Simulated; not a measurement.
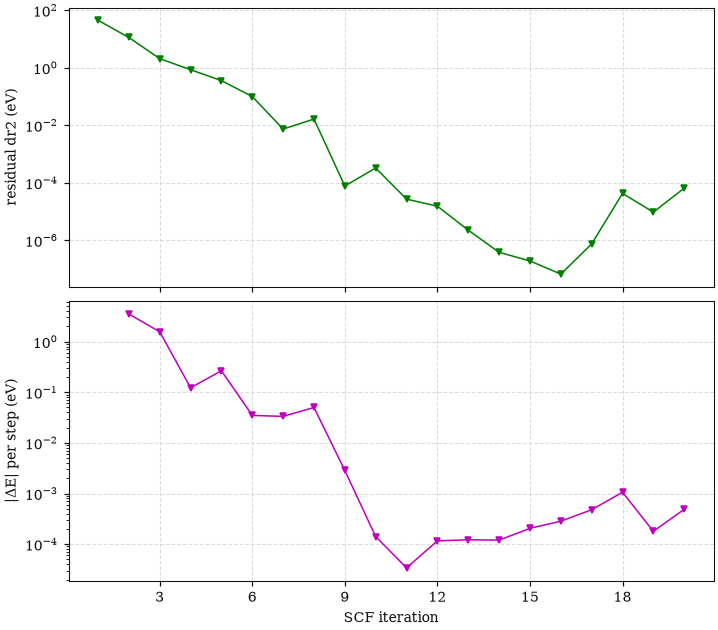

The plot shows the SCF iterations of a calculation: density residual dr2, step-to-step change of the Harris–Foulkes energy.

System: MnSe (Fm-3m, 6 atoms in the cell).
Method: DFT, PBE+U, PAW, plane waves, scalar-relativistic; cutoff 420 eV, 4×5×3 k-mesh, Fermi–Dirac smearing of 0.05 eV, non-collinear spins, U = 3.9 eV on Mn d.
Setting under test: moments in random directions, preconditioner ldos.

### How did this run end?

It did not finish: the time limit cut it off after 20 iterations. The residual wanders between about 7 × 10⁻⁸ and 7 × 10⁻⁵ over the last 7 steps, with no lasting fall. The program keeps the magnetisation out of the quasi-Newton mixer until iteration 6 and then restarts the mixer with it.

Cost: the run behind this (6 atoms in its input) was stopped at its time limit after 2.1 min of wall time on 4 threads of Arm Neoverse V2, with a peak memory of 1.8 GiB. The host was shared, and the program was a development build.
